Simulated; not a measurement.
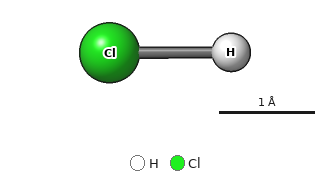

Figure 1. The starting structure (ball-and-stick view, seen on its broad side).

## HCl: geometry relaxation

- system: HCl
- method: RKS PBE0-D4/def2-TZVP

Log
```
Functional definition: PBE0
  name "PBE0"
  cite "Adamo & Barone, J. Chem. Phys. 110, 6158 (1999) doi:10.1063/1.478522"
  cite "Perdew, Burke & Ernzerhof, Phys. Rev. Lett. 77, 3865 (1996) doi:10.1103/PhysRevLett.77.3865"
  parent pbe
  parameter a = 0.25
  parameter kappa = 0.804
  parameter beta = 0.06672455060314922
  exchange = (1 - a)*pbe_x(kappa = kappa, mu = beta*pi^2/3) + a*exact_x
  correlation = pbe_c(beta = beta)
312 factors; their error is unknown
mean field evaluation 1: about -12535.0573 eV, gradient 9.4e0 eV
mean field evaluation 2: about -12535.1369 eV, gradient 8.7e0 eV
mean field evaluation 4: about -12535.2761 eV, gradient 2.2e-1 eV
mean field evaluation 8: about -12535.3148 eV, gradient 5.8e-4 eV
mean field -12535.31475143 eV, -460.6643203736 hartree, gradient 4.2e-5 eV, S^2 0.000000; 0 other end points of the search recorded, 0 dependent functions left out
the calculation of the forces begins
reference -12535.31476683 eV, -460.6643209395 hartree; 9, 9 occupied and 34, 34 virtual orbitals, 312 factors
relax step   1: F+E_penalty+E_count = -12535.31933747 eV  Δ(F+E_penalty+E_count) = +0.000e0 eV  max|allowed force component| = 3.002e-1 eV/Å  Δτ_max = 0.0000 Å  (20 SCF iters, accepted)
these checks for a lower state are left out or cut short: starts, cluster_reference, orbital_swaps, neighbouring_geometries, increment
312 factors; their error is unknown
mean field evaluation 16: about -12535.3162 eV, gradient 9.5e-6 eV
mean field -12535.31617808 eV, -460.6643728020 hartree, gradient 9.8e-6 eV, S^2 0.000000; 0 other end points of the search recorded, 0 dependent functions left out
the calculation of the forces begins
reference -12535.31619345 eV, -460.6643733667 hartree; 9, 9 occupied and 34, 34 virtual orbitals, 312 factors
relax step   2: F+E_penalty+E_count = -12535.32075927 eV  Δ(F+E_penalty+E_count) = -1.422e-3 eV  max|allowed force component| = 1.226e-1 eV/Å  Δτ_max = 0.0031 Å  (25 SCF iters, accepted)
these checks for a lower state are left out or cut short: starts, cluster_reference, orbital_swaps, neighbouring_geometries, increment
312 factors; their error is unknown
mean field -12535.31645838 eV, -460.6643831029 hartree, gradient 1.0e-5 eV, S^2 0.000000; 0 other end points of the search recorded, 0 dependent functions left out
the calculation of the forces begins
reference -12535.31647373 eV, -460.6643836668 hartree; 9, 9 occupied and 34, 34 virtual orbitals, 312 factors
relax step   3: F+E_penalty+E_count = -12535.32103623 eV  Δ(F+E_penalty+E_count) = -2.770e-4 eV  max|allowed force component| = 2.095e-3 eV/Å  Δτ_max = 0.0021 Å  (25 SCF iters, accepted)
312 factors; their error is unknown
mean field evaluation 32: about -12535.1428 eV, gradient 8.7e0 eV
```

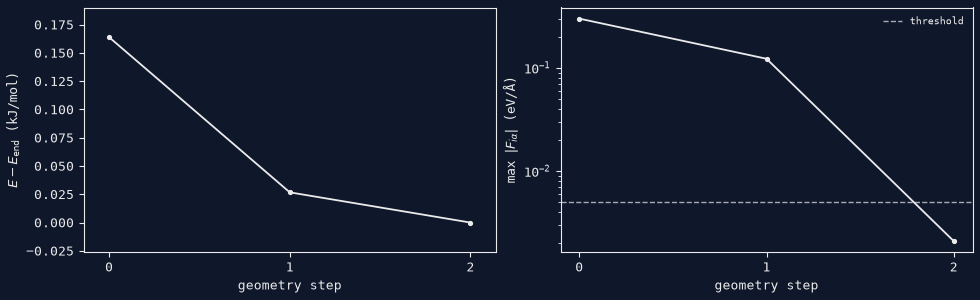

Figure 2. Progress of the relaxation, step by step (the first geometry is step 0 here and step 1 in the log). The energy falls by 0.16 kJ/mol in 2 geometry steps. The largest force component goes from 0.3 to 0.0021 eV/Å. The largest moves after the best rigid fit, 0.005 Å, are those of H1 and Cl2. Largest moves by element: H 0.005 Å, Cl 0.005 Å. Distances before and after: H1–Cl2 1.289 → 1.279 Å. (Atoms are counted from 1 in the order of the input.)

```
mean field -12535.31645838 eV, -460.6643831029 hartree, gradient 1.0e-5 eV, S^2 0.000000; 1 other end points of the search recorded, 0 dependent functions left out
the calculation of the forces begins
reference -12535.31647373 eV, -460.6643836668 hartree; 9, 9 occupied and 34, 34 virtual orbitals, 312 factors
Total energy: -12535.32105158 eV, -460.6645518998 hartree
Atom 0 at    -0.479293     2.573536     0.647428 Å, force    -0.000765     0.000430     0.002095 eV/Å
Atom 1 at    -0.048750     2.331388    -0.532115 Å, force     0.000765    -0.000430    -0.002095 eV/Å
Dipole moment:    -0.088412     0.049725     0.242218 e Å
```

Trajectory as extended XYZ (Å, eV, eV/Å), 3 frames, from step=1 to step=3
```
2
Properties=species:S:1:pos:R:3:forces:R:3 step=1 energy=-12535.31934
H    -0.4810    2.5745    0.6522    0.1096  -0.0616  -0.3002
Cl   -0.0470    2.3304   -0.5369   -0.1096   0.0616   0.3002
2
Properties=species:S:1:pos:R:3:forces:R:3 step=2 energy=-12535.32076
H    -0.4800    2.5739    0.6494    0.0448  -0.0252  -0.1226
Cl   -0.0480    2.3310   -0.5341   -0.0448   0.0252   0.1226
2
Properties=species:S:1:pos:R:3:forces:R:3 step=3 energy=-12535.32104
H    -0.4793    2.5735    0.6474   -0.0008   0.0004   0.0021
Cl   -0.0488    2.3314   -0.5321    0.0008  -0.0004  -0.0021
```

The run was set up as follows.

The input
```yaml
crystal:
  periodic: [false, false, false]
  atoms:
    - {symbol: H, position_ang: [-0.481046, 2.574522, 0.652230]}
    - {symbol: Cl, position_ang: [-0.046997, 2.330402, -0.536917]}
basis:
  gaussian: {orbitals: def2-TZVP}
hamiltonian: {xc: pbe0, dispersion: d4}
relax: {f_tol: 0.005, max_steps: 200}
```

Launched with:
```bash
dft run in.yaml --threads 4 --pin off --events-out ev --progress --plain --max-ram 9574MiB
```

Key numbers

```tsv
quantity	value
outcome	converged
total energy	−12535.3211 eV
mean-field energy	−12535.3165 eV
dispersion energy	−0.0046 eV
SCF solution under orbital rotations	stable
largest force (length of the vector) at the end	0.002 eV/Å
dipole moment	1.26 D
hardware	4 threads of Intel Xeon @ 2.50GHz, 180 GiB of memory available, shared host
wall time	1.8 s (CPU time 3.1 s)
peak memory	0.53 GiB
```
